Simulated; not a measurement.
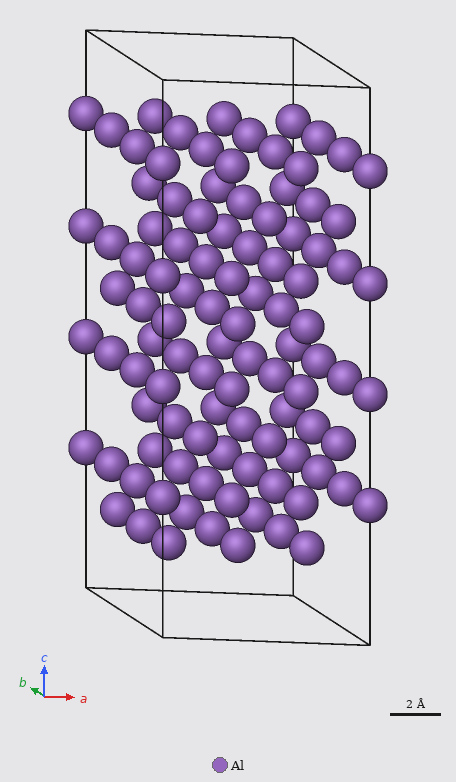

The structure as given in the input (spheres-only view of the 3 × 3 repeat of the cell, with the vacuum cut short, seen slightly off an axis). An atom can appear more than once, as a periodic image.

# Single-point calculation, with input and output: Al

Al (slab, 8 atoms in the cell), computed with DFT, LDA, plane waves, PAW, PAW set soft_1, no spin polarisation.

The structure derives from a Materials Project entry.

## Log
```
Warning: [file] the record states the generating functional pbe (its physics header spells it `PBE`), which answers neither for hamiltonian.xc's functional nor for the lda family's — results may be inconsistent (PPs are generated against a specific XC)
Engine: dft, aarch64-unknown-linux-gnu
Pseudopotentials: kind: paw
Pseudopotential: Al, paw, valence charge 3, recommended cutoff 420 eV (normal), [file]
Functional definition: SPW92
  exchange = slater_x
  correlation = pw_c
Crystal: 8 atoms, lattice volume = 217.703 Å³
Basis set: ecut = 420 eV, 4283 PW (Γ)
Bands: 20, of which v1, the nominal top of the filled ones, is band 12 counted from 1 (11 counted from 0)
Symmetry: 1 space group operations
k-points: 74 of 144 (time reversal used)
Non-local potential: Al, projectors of the file, l = 0: 2, l = 1: 2, l = 2: 1
PAW form: soft (Blöchl's): semilocal exchange-correlation on the pseudo side does not see the compensation charge
PAW frozen core: Al, regenerated for the run's functional, and the local potential with it (the file was generated under x = pbe(κ = 0.804, μ = 0.2195149727645171), c = pbe(β = 0.06672455060314922))
PAW one-centre angular grid: Al, 110 points (default); XC on 64 Gauss nodes
Initial density: superposition of atomic densities (neutral atoms: chi_scale 0, normalization atom)
Initial wavefunctions: pseudopotential atomic-orbital guess
Functional: x = slater, c = lda
SCF iter   1: F=—  HF=-4103.196612 eV  |F-HF|=—  |Δ(HF+E_count)|=         —  Δρ=1.93e-2  dr2=1.37e1  ethr=3.10e-3  p=0.000 e·Å  D=1.20e-8 V/Å  ΔV_dip=-0.00 eV  dr2_dipole=5.69e-2  V_vac-E_F(+/−)=7.23/7.23 eV  ⟨swp⟩=8.7  Hψ=10769  notcnv=0
efield: sawtooth ramp at fractional position 0.8618 (placed from the atoms, in the widest stretch of the axis that holds none; the zero of the levels goes with the place), width 0.0400; the density the first Hamiltonian is built on has a dipole p = 0.000 e·Å; the dipole correction subtracts the counter field D = 1.20e-8 V/Å, which shifts the + side's vacuum level by -0.00 eV against the − side's; the planar-averaged density in the ramp window peaks in size at 2.6e-8 e/Å³
preconditioner: auto → LDOS  [metal: Δε(μ)=0.067 eV  Ē_g=7.216 eV  σ=0.200 eV  W_gap=0.24  n_scr=18 (ndim 8)  ℏωp=12.3 eV  f_vac=0.328  D(μ)=2.79/eV (n_scr^D=14)  β→1.0]
SCF iter   2: F=—  HF=-4102.250054 eV  |F-HF|=—  |Δ(HF+E_count)|=   9.47e-1  S|Δr|=    0.00e0  Δρ=8.63e-3  dr2=2.73e0  ethr=3.10e-3  p=0.014 e·Å  D=1.12e-2 V/Å  ΔV_dip=-0.36 eV  dr2_dipole=1.86e-1  V_vac-E_F(+/−)=3.46/3.82 eV  ⟨swp⟩=4.1  Hψ=3843  notcnv=0  defer=133
SCF iter   3: F=—  HF=-4102.110114 eV  |F-HF|=—  |Δ(HF+E_count)|=   1.40e-1  S|Δr|=    0.00e0  Δρ=1.94e-3  dr2=6.74e-2  ethr=3.10e-3  p=-0.001 e·Å  D=-7.38e-4 V/Å  ΔV_dip=0.02 eV  dr2_dipole=1.12e-3  V_vac-E_F(+/−)=4.63/4.61 eV  ⟨swp⟩=3.0  Hψ=2393  notcnv=0  defer=140
SCF iter   4: F=—  HF=-4102.101670 eV  |F-HF|=—  |Δ(HF+E_count)|=   8.44e-3  S|Δr|=    0.00e0  Δρ=4.73e-4  dr2=2.41e-3  ethr=2.81e-4  p=0.002 e·Å  D=1.46e-3 V/Å  ΔV_dip=-0.05 eV  dr2_dipole=2.95e-5  V_vac-E_F(+/−)=4.34/4.38 eV  ⟨swp⟩=2.4  Hψ=2518  notcnv=0  defer=131
SCF iter   5: F=—  HF=-4102.101648 eV  |F-HF|=—  |Δ(HF+E_count)|=   2.21e-5  S|Δr|=    0.00e0  Δρ=1.30e-4  dr2=1.61e-4  ethr=1.00e-5  p=0.001 e·Å  D=1.18e-3 V/Å  ΔV_dip=-0.04 eV  dr2_dipole=3.41e-5  V_vac-E_F(+/−)=4.30/4.34 eV  ⟨swp⟩=2.4  Hψ=2209  notcnv=0  defer=131
SCF iter   6: F=—  HF=-4102.101655 eV  |F-HF|=—  |Δ(HF+E_count)|=   7.44e-6  S|Δr|=    0.00e0  Δρ=2.42e-5  dr2=4.33e-6  ethr=6.70e-7  p=0.001 e·Å  D=1.12e-3 V/Å  ΔV_dip=-0.04 eV  dr2_dipole=4.47e-7  V_vac-E_F(+/−)=4.29/4.33 eV  ⟨swp⟩=2.0  Hψ=1847  notcnv=0  defer=131
SCF iter   7: F=—  HF=-4102.101676 eV  |F-HF|=—  |Δ(HF+E_count)|=   2.10e-5  S|Δr|=    0.00e0  Δρ=9.00e-6  dr2=8.55e-7  ethr=1.80e-8  p=0.001 e·Å  D=1.09e-3 V/Å  ΔV_dip=-0.03 eV  dr2_dipole=1.55e-9  V_vac-E_F(+/−)=4.29/4.32 eV  ⟨swp⟩=2.2  Hψ=2349  notcnv=0  defer=131
SCF iter   8: F=-4102.101676 eV  HF=-4102.101676 eV  |F-HF|=4.08e-9  |Δ(HF+E_count)|=   3.45e-8  S|Δr|=    0.00e0  Δρ=1.86e-6  dr2=1.91e-8  ethr=4.17e-10  p=0.001 e·Å  D=1.08e-3 V/Å  ΔV_dip=-0.03 eV  dr2_dipole=2.48e-11  V_vac-E_F(+/−)=4.29/4.32 eV  ⟨swp⟩=16.0  Hψ=11168  notcnv=0
SCF 1 converged in 8 iterations: F = -4102.101676 eV  dr2 = 1.91e-8
  greatest PAW one-centre occupation: 0.475 electrons in one spin orbital (limit 2), on the Al atom at site 7 (counted from 0), in its partial waves of l = 0
```

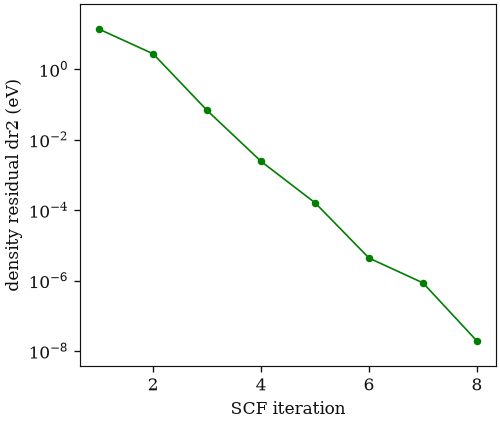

Convergence of the self-consistent field: density residual dr2 against the SCF iteration. The residual falls at every step.

```
SCF converged after 8 iterations
Stability not checked: this state was not tested for a lower state beside it, because cold or Methfessel-Paxton smearing, or corrected tetrahedra, fill the levels in a way that the test cannot read (fill_not_monotonic; see scf.lower_state_search)
Free energy (F): -4102.101676 eV
Harris-Foulkes:  -4102.101676 eV  (|F-HF|=4.08e-9)
Internal energy: -4102.119165 eV  (E = F + TS)
E sigma→0 (E₀):  -4102.107506 eV
Entropy (-TS):   0.017489 eV (2.186 meV/atom)
Fermi energy:    2.949330 eV
Dipole field:    D = 0.001075 V/Å  (p = 0.001293 e·Å, saw-weighted, corrected)
Work function:   Φ+ = 4.2884 eV   Φ− = 4.3225 eV
Levels:          The Fermi level and band energies are counted from a zero that moves with the ramp; work functions are not
--- Per-component energies (eV) ---
  E_band       = -32.306375
  E_kinetic    = 181.026903
  E_local      = -6910.192625  (includes V_loc(G=0)·N_el)
  E_nonlocal   = 86.264233
  E_hartree    = 3438.426576
  E_xc         = -298.852302
  E_vxc        = -235.410190  (∫ρ·V_xc dr)
  E_paw        = -3561.888658  (= ΣΔE_a)
  E_vpaw       = -30.851132  (= ΣTr[D̂ρ^β])
  E_aug_tail   = -0.000038  (compensation charges beyond the density's cutoff)
  E_efield     = 0.000001  (sawtooth field / dipole correction)
  E_vefield    = 0.000628  (∫n·V_field dr)
  E_ewald      = 2962.651013
  E_core_change = 0.445733  (= ΣΔE_core)
  E_smearing   = 0.017489  (= −TS)
  E_closure    = 0.000000  (closes the sum)
  Σ components = -4102.101676   (vs F -4102.101676, Δ=0.00e0)
--- Forces (eV/Å), atoms counted from 1 ---
  atom   1  Al    -0.00000040     0.00000034    -0.03760398
  atom   2  Al    -0.00000003     0.00000005     0.03105123
  atom   3  Al     0.00000044    -0.00000013    -0.00790420
  atom   4  Al     0.00000001     0.00000008     0.00235869
  atom   5  Al    -0.00000048     0.00000032     0.01982906
  atom   6  Al     0.00000002    -0.00000002     0.00333200
  atom   7  Al     0.00000029    -0.00000039     0.00903189
  atom   8  Al    -0.00000005    -0.00000006    -0.02035229
  max |Σ_I F_I| component: 2.58e-4 eV/Å
--- Band table (eV; the first three rows and the last of 74) ---
  k-point 0: bands = ["-8.2272", "-7.9116", "-7.4413", "-6.7584", "-5.9355", "-4.9194", "-3.7482", "-2.3730", "-1.0280", "0.6029", "2.2376", "3.9001", "5.4189", "6.5832", "7.0928", "8.1764", "8.2113", "10.0646", "10.1154", "12.3620"]
  k-point 1: bands = ["-8.0549", "-7.7397", "-7.2698", "-6.5877", "-5.7655", "-4.7504", "-3.5802", "-2.2048", "-0.8673", "0.7642", "2.3967", "4.0570", "5.5757", "6.7441", "7.2609", "8.3365", "8.3651", "10.1985", "10.2371", "11.4132"]
  k-point 2: bands = ["-7.5393", "-7.2250", "-6.7567", "-6.0767", "-5.2572", "-4.2451", "-3.0780", "-1.7029", "-0.3855", "1.2447", "2.8681", "4.5148", "6.0222", "7.1822", "7.7326", "8.2411", "8.4400", "8.7988", "8.8874", "9.0581"]
  k-point 73: bands = ["-2.2122", "-2.1225", "-1.9088", "-1.8278", "-1.4688", "-1.4012", "-0.8482", "-0.7648", "0.0973", "0.1791", "0.8942", "1.2357", "2.2011", "2.3666", "3.5382", "3.6993", "4.6398", "4.9367", "6.3454", "6.4635"]
```

This output came from the following input.

## The input
```yaml
crystal:
  lattice:
    - [2.8143536328, 0.0, 0.0]
    - [-1.4071768164, 2.4373017412, 0.0]
    - [0.0, 0.0, 31.7377649136]
  atoms:
    - { symbol: Al, position: [0.3333333333, 0.6666666667, 0.1260328196] }
    - { symbol: Al, position: [0.0, 0.0, 0.1988768788] }
    - { symbol: Al, position: [0.6666666667, 0.3333333333, 0.2717209379] }
    - { symbol: Al, position: [0.0, 0.0, 0.3445649971] }
    - { symbol: Al, position: [0.3333333333, 0.6666666667, 0.4167133937] }
    - { symbol: Al, position: [0.0, 0.0, 0.4899430415] }
    - { symbol: Al, position: [0.6666666667, 0.3333333333, 0.5631201539] }
    - { symbol: Al, position: [0.0, 0.0, 0.6376556436] }
  symmetry: { detect: false }
basis:
  ecutwfc: 420
kpoints:
  mp_grid: { grid: [12, 12, 1] }
hamiltonian:
  xc: lda
  pseudopotentials: { kind: paw, paw: { folder: soft_1 } }
scf:
  occupations: { method: cold, width: 0.2 }
output:
  forces: true
  eigenvalues: true
efield:
  axis: 3
  dipole_correction: true
  ramp_width: 0.04
```

Launched with:
```bash
dft run input.yaml --threads 1 --pin off --max-ram 3072MiB --backend cpu --events-out ev --progress --plain --runs-dir out
```

## Key numbers

- outcome: converged
- electrons treated: 24
- free energy: −4102.1017 eV
- Fermi energy: 2.949 eV
- gap on the k-point mesh: none (metallic)
- largest force (length of the vector): 0.038 eV/Å
- hardware: 1 thread of Arm Neoverse V1, 24 GiB of memory available, shared host
- wall time: 33 s
- peak memory: 0.5 GiB

## Remarks

Settings chosen away from the usual ones: crystal.symmetry set to {"detect": false}; scf.occupations.method set to cold (from gaussian); scf.occupations.width set to 0.2 (from 0.1). These settings are looser than, or depart from, a standard set-up, so the numbers are not reference values for this system. The program warns: the PAW datasets were made with another functional.
